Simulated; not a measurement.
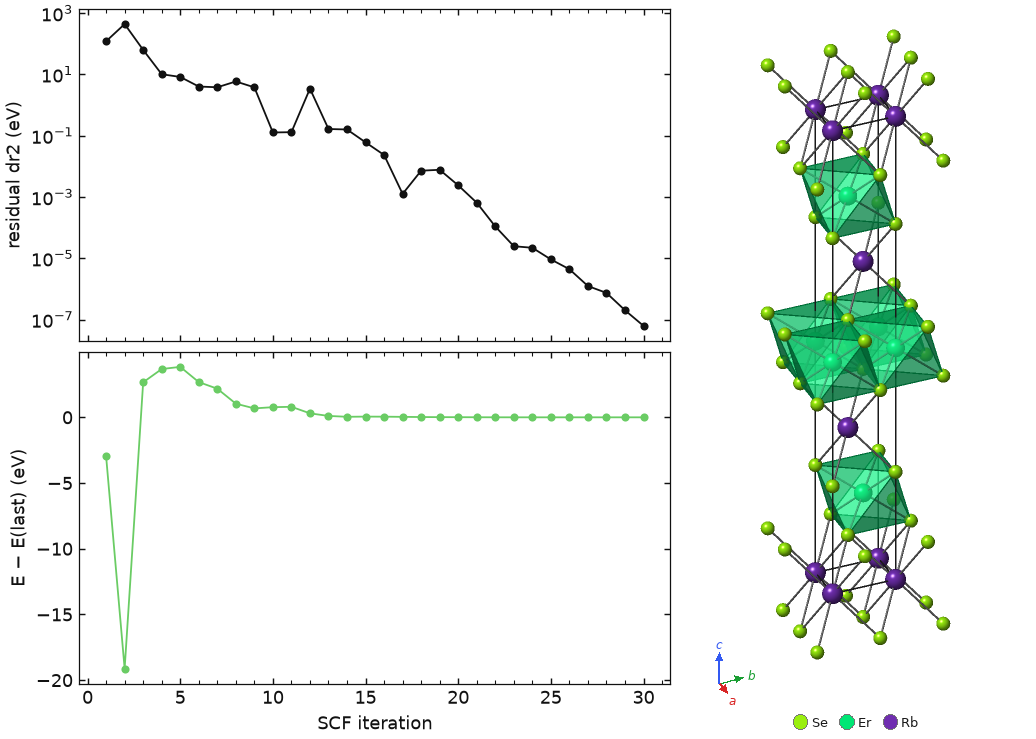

Beside the plot: the structure in its conventional cell.

The plot shows the SCF iterations of a calculation: density residual dr2, Harris–Foulkes energy less its last value. dr2 is the charge part; the magnetisation has a residual of its own.

The run: RbErSe$_{2}$ (R-3m, 4 atoms in the cell), by DFT, r2SCAN+U, PAW, plane waves, scalar-relativistic; cutoff 500 eV, 5×5×5 k-mesh, Gaussian smearing of 0.02 eV, collinear spins, U = 1.7 eV on Er f.
Setting under test: total moment fixed at 5 muB.

### Was self-consistency reached?

Converged, in 30 iterations. The residual falls unevenly and jumps up by a factor of two or more 3 times on the way down, most sharply at step 12 (by a factor of about 25). From the first spectrum the program read the system as a metal and chose the Kerker preconditioner. The state reached needn't be the lowest one.

Time and hardware: the run behind this (4 atoms in its input) needed 2.8 min (wall time) on 2 threads (processor not recorded). The program was a development build.
